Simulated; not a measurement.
# Ge on the B site in BP: how the atoms around it move

Ge on the B site in BP, a crystal with space group F4̄3m: charge state +1, in a supercell of 54 atoms. The atoms were relaxed with r²SCAN.

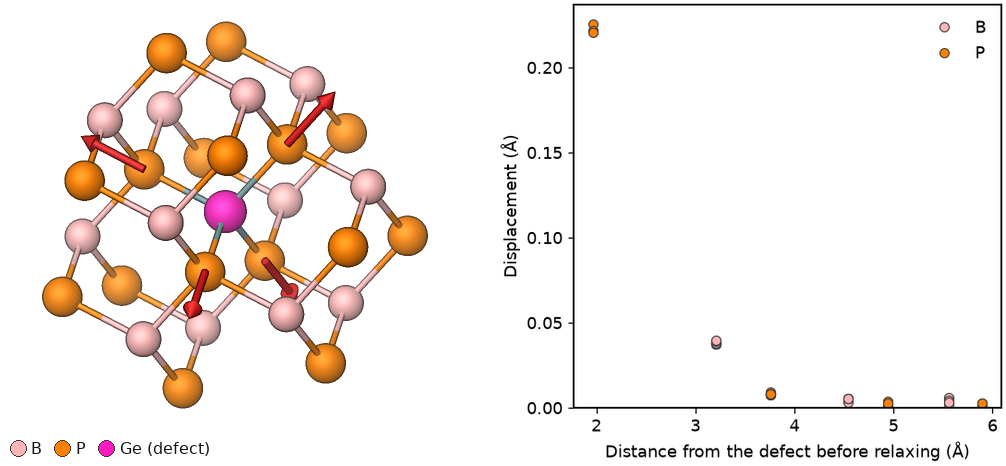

Left: the surroundings of the defect before relaxing, with arrows 7 times as long as the displacements. Right: how far each other atom moves.

The nearest neighbours of the Ge atom are four P. Their distance from it grows from 1.96 to 2.19 Å on average. The largest displacement of another atom is 0.23 Å; beyond 4.8 Å, half the shortest distance between a defect and its periodic image, no atom moves by more than 0.01 Å.

Measured cost: 2.1 min on 4 threads of Arm Neoverse V1, shared host (relaxation of atoms, r2SCAN, GeB26P27, 54 atoms, charge +1, k-mesh 2×2×2, cutoff 500 eV).
